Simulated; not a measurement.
# Relaxation around C on the Si site in SiC

C on the Si site in SiC, a crystal with space group P6₃mc: charge state −2, in a supercell of 108 atoms whose total spin moment was set to 2 μB. The atoms were relaxed with PBE.

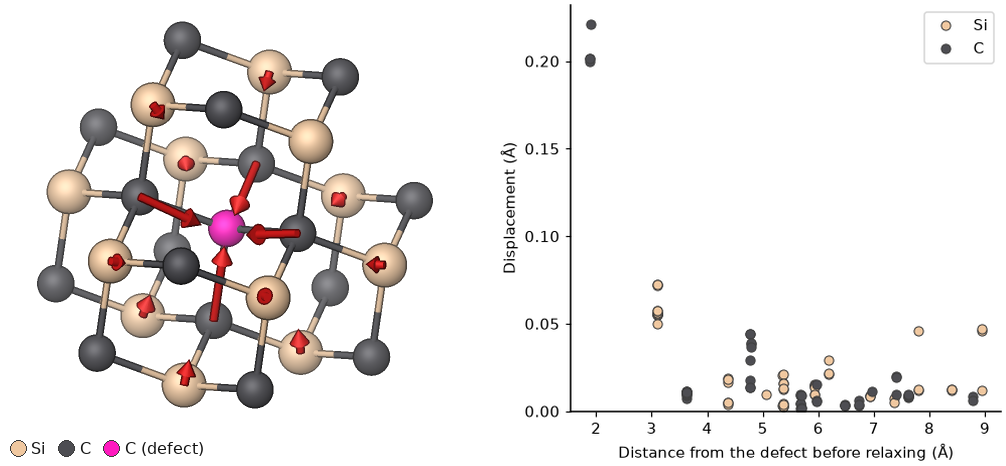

Left: the surroundings of the defect before relaxing, with arrows 7 times as long as the displacements. Right: how far each other atom moves.

The nearest neighbours of the C atom are four C. Their distance from it shrinks from 1.90 to 1.69 Å on average. The largest displacement of another atom is 0.22 Å; beyond 4.6 Å, half the shortest distance between a defect and its periodic image, no atom moves by more than 0.05 Å.

Measured cost: 3.2 min on 4 threads of Arm Neoverse V1, shared host (relaxation of atoms, PBE, spin-polarised, Si53C55, 108 atoms, charge -2, k-mesh 1×1×1, cutoff 420 eV).
